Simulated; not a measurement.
# PbS: electron bands

PbS (space group Fm3̄m, No. 225), a = 5.847 Å. The bands below were taken from an LDA calculation by the program (a plane-wave cutoff of 762 eV and 12 × 12 × 12 k-points). Dots are the computed points. Zero is the top of the valence band.

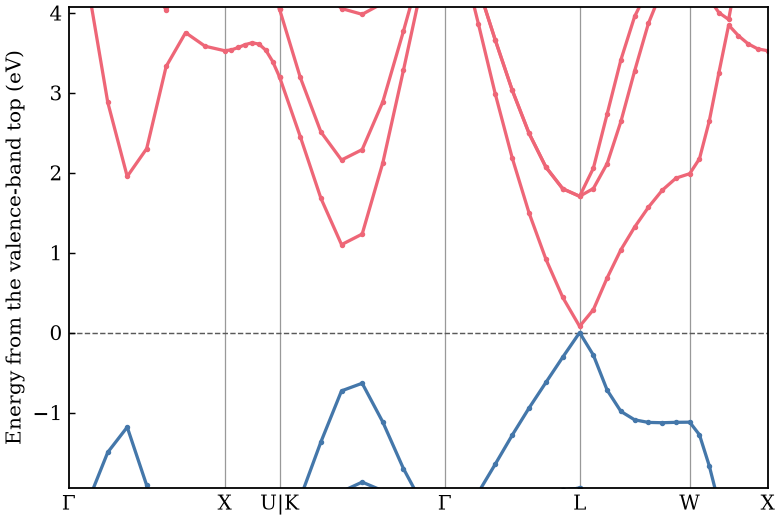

**Where on the path does the valence band peak?** At L.

**Where does the lowest empty state lie?** At L.

**Is the gap on this path direct, and how large is it?** Direct, 0.08 eV.

No spin–orbit coupling is included, which for Pb changes the bands noticeably.

Cost of the run (SCF, dense-mesh levels and bands, from a saved state, LDA, PbS, 2 atoms, k-mesh 12×12×12, cutoff 761.9 eV, dense mesh 14×14×14): 39 s of wall time on 4 threads of AMD EPYC (Zen 3), shared host. The earlier runs whose files it reads are not counted.
